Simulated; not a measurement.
Related calculations, starting from KSrYWO6 (F-43m).

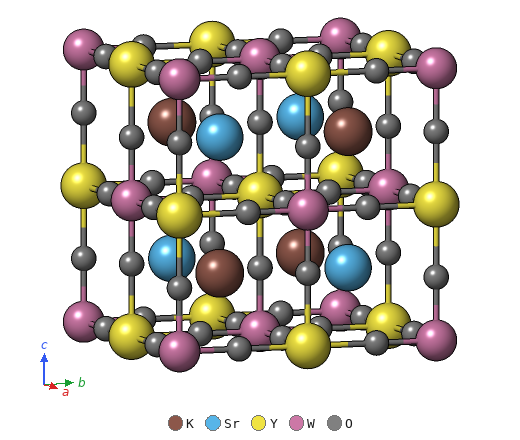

The structure (potassium brown, strontium blue, yttrium yellow, tungsten pink, oxygen grey). Some periodic images of atoms are drawn too.

The structure is cubic, space group F-43m (No. 216). The conventional cell has a = 8.387 Å, b = 8.387 Å, c = 8.387 Å, α = 90.00°, β = 90.00°, γ = 90.00°. Nearest to K lie 12 O at 2.97 Å. Nearest to Sr lie 12 O at 2.97 Å. Nearest to Y lie 6 O at 2.24 Å. W has 6 O at 1.95 Å nearest. Nearest to O lie 1 W at 1.95 Å and 1 Y at 2.24 Å and 2 K at 2.97 Å and 2 Sr at 2.97 Å. Farther neighbours and most contacts between anions are not listed.

```xyz
10
Lattice="0.0000 4.1935 4.1935 4.1935 0.0000 4.1935 4.1935 4.1935 0.0000" Properties=species:S:1:pos:R:3 pbc="T T T"
K     2.0967    2.0967    2.0967
Sr    6.2902    6.2902    6.2902
Y     4.1935    4.1935    4.1935
W     0.0000    0.0000    0.0000
O     1.9521    4.1935    4.1935
O     6.4348    4.1935    4.1935
O     4.1935    4.1935    6.4348
O     4.1935    4.1935    1.9521
O     4.1935    1.9521    4.1935
O     4.1935    6.4348    4.1935
```

The cell and positions are those that the Materials Project relaxed with its own functionals (PBE, PBE+U or r2SCAN), kept fixed. Spin-orbit coupling is left out unless a run names it.

Gaps on one mesh (4×4×4 mesh, 615 empty bands, screening to 150 eV, PAW set soft_1 files) as the start is changed. Program: an electronic-structure code.

| run | U (eV) | start gap (eV) | G0W0 gap (eV) |
| --- | --- | --- | --- |
| PBE | 0 | 2.462 | 3.776 |
| PBE+U(W-d,3) | 3 | 2.554 | 3.686 |
| PBE+U(W-d,8) | 8 | 2.784 | 3.502 |

Fit the last column against U by a straight line and predict the withheld run, PBE+U(W-d,5) (U = 5). How good is the prediction?

Least squares: the means are x = 3.667 and y = 3.655 eV; Σ(x − x̄)(y − ȳ) = -1.125 and Σ(x − x̄)² = 32.67, so the slope is -0.03444.

G0W0: 3.781 −0.0344 x eV, with an r.m.s. residual of 0.006 eV. It predicts 3.609 eV; the run gave 3.618 eV, a miss of +0.009 eV, 3 % of the range of the series. The prediction is good.

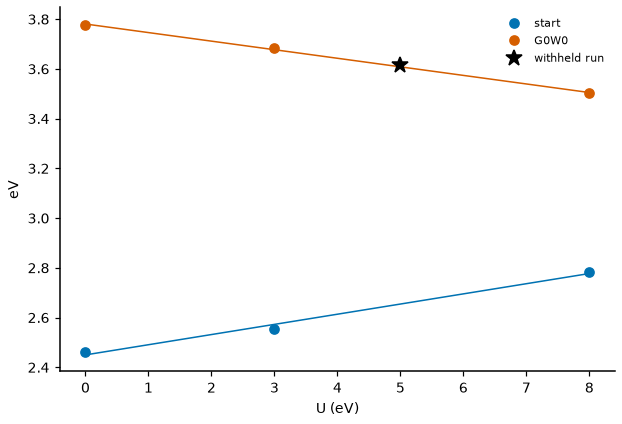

The fit and the withheld run.

The slopes are 0.041 (start) and -0.034 (G0W0) eV per unit.

Limits: not at the basis limit; no spin-orbit coupling.

Wall times in the study that this comes from, which may hold more runs than are used here (G0W0, KSrYWO6, 10 atoms, k-mesh 4×4×4, cutoff 420 eV, 615 empty bands, screening cutoff 150 eV, contour deformation), all on 1 × NVIDIA H100 80GB HBM3 (shared by up to 6 runs) with 2 threads of AMD EPYC 7R13 (Zen 3), shared host:

| level | runs | wall time |
| --- | --- | --- |
| PBE | 1 | 36 s |
| PBE+U | 3 | 44 to 84 s each |

[Paths, hosts, dates, memory and timing lines, banners, echoed tables and standing remarks are left out of the program output.]

[Logs are printed without paths, hosts, clocks, repeated set-up lines and the standing remarks that a program may print on its own settings, such as how far it seeks lower states.]

[Runs of the session that timed out or met a known fault of the program may be left out.]

[Cells called generated may have been cut or substituted from an entry of the Crystallography Open Database or the Materials Project.]

[Hosts, paths, dates, database ids (printed as entryN), source tags and the programs' standing remarks are cut or masked in the printed files.]
